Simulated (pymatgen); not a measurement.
# X-ray and neutron powder patterns of KCuCl₃

KCuCl₃, cubic, space group Pm3̄m (No. 221), with a = 4.798 Å (computed by DFT). Both patterns were computed from this one structure by kinematic theory, for Cu Kα radiation (1.5418 Å) and neutrons of 2.52 Å (nuclear scattering alone). The axis Q = 4π sin θ/λ doesn’t depend on the wavelength, so lines of the same planes stand at the same place.

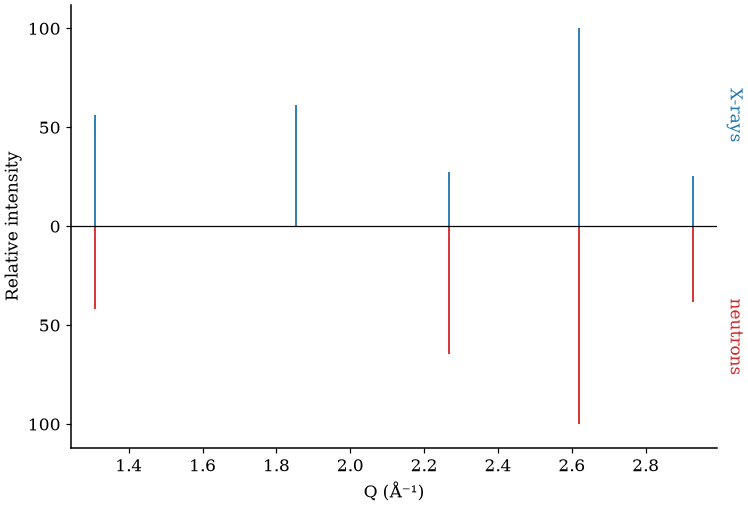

(200), at d = 2.399 Å, is the strongest line with both in the range shown. (111) goes from 28 % with X-rays to 65 % with neutrons. X-rays scatter from electrons, so Cu with 29 of them outweighs Cl with 17, and the atoms' scattering falls off towards high Q. Neutrons scatter from nuclei, without such a fall-off, and with scattering lengths that have nothing to do with the number of electrons: 7.7 fm for Cu, 3.7 fm for K and 9.6 fm for Cl. The X-ray pattern was computed with the atoms at rest, the neutron pattern with a B factor of 0.4 Å². Both patterns are scaled to their strongest line in the range shown; lines under about 1 % are missing. The run says nothing on whether this crystal structure is the stable one.

Run times and hardware (pymatgen, KCuCl3), all on 1 thread of Arm Neoverse V1, shared host:

| run | wall time |
| --- | --- |
| X-ray powder pattern | 1.6 s |
| neutron powder pattern | 1.6 s |
